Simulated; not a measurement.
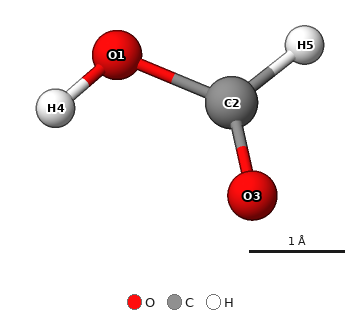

Figure 1. The structure as given in the input (ball-and-stick view, seen at a tilt; atoms are numbered from 1 in the order of the input). Bond lengths as drawn: C–H 1.10 Å, C–O 1.20 to 1.33 Å and H–O 0.97 Å.

## Single-point calculation of CH2O2

CH2O2, computed with RKS SPW92 (LDA)/def2-SVP.

The geometry is one partner of a complex, in the basis of both. The input adds 3 ghost centres (basis functions without nuclei or electrons, not drawn) at the places of a partner molecule, so the energy is that in the basis of the pair. The geometry comes from this level: PBE0-D4/def2-TZVP.

**Input file**
```yaml
crystal:
  periodic: [false, false, false]
  atoms:
    - {symbol: O, position_ang: [0.014947, -0.021887, 2.586751]}
    - {symbol: C, position_ang: [-0.135232, 0.277535, 1.304390]}
    - {symbol: O, position_ang: [0.210311, -0.422138, 0.393178]}
    - {symbol: H, position_ang: [0.445117, -0.889306, 2.642436]}
    - {symbol: H, position_ang: [-0.620913, 1.255969, 1.195246]}
basis:
  gaussian:
    orbitals: def2-SVP
    ghost_atoms:
      - {symbol: C, position_ang: [0.032008, -0.073611, -2.685597]}
      - {symbol: N, position_ang: [-0.060563, 0.110582, -3.813412]}
      - {symbol: H, position_ang: [0.114226, -0.237143, -1.622993]}
hamiltonian: {xc: lda}
```

Hardware: 4 threads of Arm Neoverse V2, 23 GiB of memory available, shared host.

Launch command:
```bash
dft run in.yaml --threads 4 --pin off --events-out ev --progress --plain --max-ram 9574MiB
```

**The program's output**
```
Functional definition: SPW92
  name "SPW92"
  cite "Dirac, Proc. Camb. Phil. Soc. 26, 376 (1930) doi:10.1017/S0305004100016108"
  cite "Slater, Phys. Rev. 81, 385 (1951) doi:10.1103/PhysRev.81.385"
  cite "Perdew & Wang, Phys. Rev. B 45, 13244 (1992) doi:10.1103/PhysRevB.45.13244"
  exchange = slater_x
  correlation = pw_c
809 factors; their error is unknown
mean field evaluation 1: about -5116.2013 eV, gradient 5.2e1 eV
mean field evaluation 2: about -5102.7691 eV, gradient 9.9e1 eV
mean field evaluation 4: about -5120.9268 eV, gradient 6.9e0 eV
mean field evaluation 8: about -5120.9913 eV, gradient 1.1e-1 eV
mean field -5120.99135769 eV, -188.1929612625 hartree, gradient 8.1e-6 eV, S^2 0.000000; 0 other end points of the search recorded, 0 dependent functions left out
reference -5120.99138350 eV, -188.1929622110 hartree; 12, 12 occupied and 73, 73 virtual orbitals, 809 factors
Total energy: -5120.99138350 eV, -188.1929622110 hartree
```

**Summary**

```tsv
quantity	value
outcome	converged
total energy	−5120.9914 eV
SCF solution under orbital rotations	stable
peak memory	0.46 GiB
```

Cost: the run behind this (5 atoms in its input) took 0.25 s (wall time) on 4 threads of Arm Neoverse V2. The machine was shared, and the program was a development build.
